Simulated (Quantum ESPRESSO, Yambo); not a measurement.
Si3N4 (Fd-3m), treated twice.

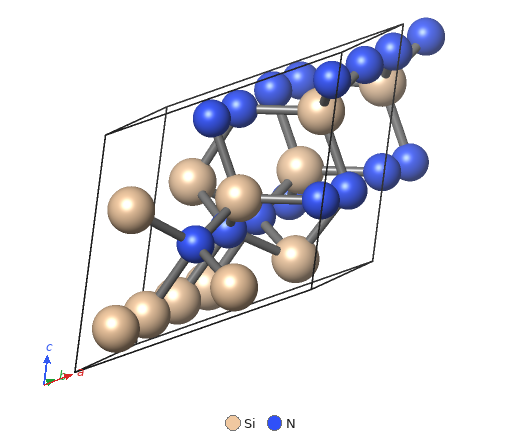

The structure (silicon light orange, nitrogen blue). Bonds to atoms that aren't drawn are left out. 1×2×1 cells are drawn.

It takes space group Fd-3m (No. 227, cubic). Conventional cell: a = 7.787 Å, b = 7.787 Å, c = 7.787 Å, α = 90.00°, β = 90.00°, γ = 90.00°. Si has 6 N at 1.89 Å nearest. Nearest to Si lie 4 N at 1.79 Å. N has 4 Si at 1.79 to 1.89 Å nearest. Farther neighbours and most contacts between anions are not listed.

```
Si N
1.0
     0.00000    3.89372    3.89372
     3.89372    0.00000    3.89372
     3.89372    3.89372    0.00000
Si N
6 8
Direct
  0.12500 0.12500 0.62500
  0.12500 0.62500 0.12500
  0.62500 0.12500 0.12500
  0.12500 0.12500 0.12500
  0.75000 0.75000 0.75000
  0.50000 0.50000 0.50000
  0.36756 0.36756 0.36756
  0.35269 0.88244 0.88244
  0.88244 0.88244 0.35269
  0.88244 0.35269 0.88244
  0.36756 0.36756 0.89731
  0.36756 0.89731 0.36756
  0.88244 0.88244 0.88244
  0.89731 0.36756 0.36756
```

The cell and positions are those that the Materials Project relaxed with its own functionals (PBE, PBE+U or r2SCAN), kept fixed. This is not the form that Si3N4 usually takes at ambient conditions.

The first (Yambo, G0W0 on PBE, norm-conserving files, 4×4×4 mesh, 206 bands, screening to 122.5 eV, Godby-Needs plasmon pole) moved the gap on the mesh from 3.40 eV to 4.36 eV.

**Question.** What gap does the second give (Yambo, evGW0 on PBE, norm-conserving files, 4×4×4 mesh, 206 bands, screening to 122.5 eV, Godby-Needs plasmon pole, carried to self-consistency)?

4.52 eV, that is +0.17 eV from the first. Updating the levels in G widens the gap a little.

Wall times in the study that this comes from, which may hold more runs than are used here (PBE, Si3N4, 14 atoms, k-mesh 4×4×4, cutoff 72 Ry), on shared hosts:

| program | run | bands | hardware | wall time |
| --- | --- | --- | --- | --- |
| Quantum ESPRESSO's pw.x | SCF | – | 16 MPI ranks of Arm Neoverse V2 | 9.2 s |
| Quantum ESPRESSO's pw.x | states at fixed density | 206 | 16 MPI ranks of Arm Neoverse V2 | 17 s |

Each time is that of one step. Some steps read the files of earlier runs, which need not all be listed here.

[Paths, hosts, dates, memory and timing lines, banners, echoed tables and standing remarks are left out of the program output.]

[Logs are printed without paths, hosts, clocks, repeated set-up lines and the standing remarks that a program may print on its own settings, such as how far it seeks lower states.]

[Runs of the session that timed out or met a known fault of the program may be left out.]

[Hosts, paths, dates, database ids (printed as entryN), source tags and the programs' standing remarks are cut or masked in the printed files.]

[This study's Quantum ESPRESSO runs used version 7.5.]
